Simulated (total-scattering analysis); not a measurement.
# Aqueous CoCl₂, 0.6 mol/kg: structure factor

Aqueous CoCl₂, 0.6 mol/kg at 300 K, in a periodic box of 909 atoms; classical molecular dynamics, divalent ions of Li, Roberts, Chakravorty and Merz (J. Chem. Theory Comput. 9, 2733 (2013)); Joung-Cheatham ions (J. Phys. Chem. B 112, 9020 (2008)); SPC/E water (Berendsen, Grigera and Straatsma, J. Phys. Chem. 91, 6269 (1987)). The density is 1.07 g/cm³. All curves are averages over 12.5 ps.

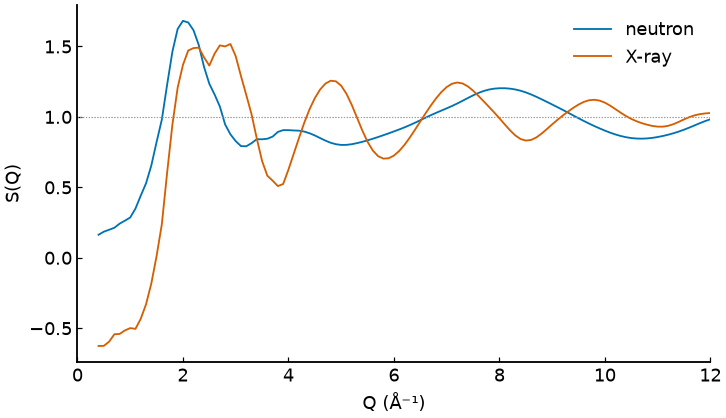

The X-ray curve is highest at Q = 2.88 Å⁻¹ (S ≈ 1.5), the neutron curve at 2.03 Å⁻¹ (S ≈ 1.7). The two differ because they weigh the pairs of atoms differently: O–O counts for 57 % with X-rays (at Q = 0, by the numbers of electrons) and 9 % with neutrons, H–H for 4 % and 47 %. For neutrons all hydrogen is taken as deuterium. A peak at 2.28 Å⁻¹, the first clear one of the X-ray curve, means a repeat length of 2π/2.28 = 2.76 Å. S(Q) may fall below zero in this (Faber–Ziman) form, because a smooth part from the difference between the atoms, ⟨f²⟩ − ⟨f⟩², is taken off first.

| pair (the largest shares) | share for X-rays at Q = 0 (%) | share for neutrons (%) |
| --- | --- | --- |
| O–O | 56.8 | 9.0 |
| H–H | 3.6 | 47.5 |
| O–H | 28.4 | 41.3 |
| Cl–O | 4.8 | 0.6 |
| Co–O | 3.8 | 0.1 |
| Cl–H | 1.2 | 1.4 |

Cost of the run (LAMMPS, dynamics of 21800 steps in all, CoH200Cl2O100, 909 atoms): 88 s of wall time on 1 thread of Arm Neoverse V1, shared host.
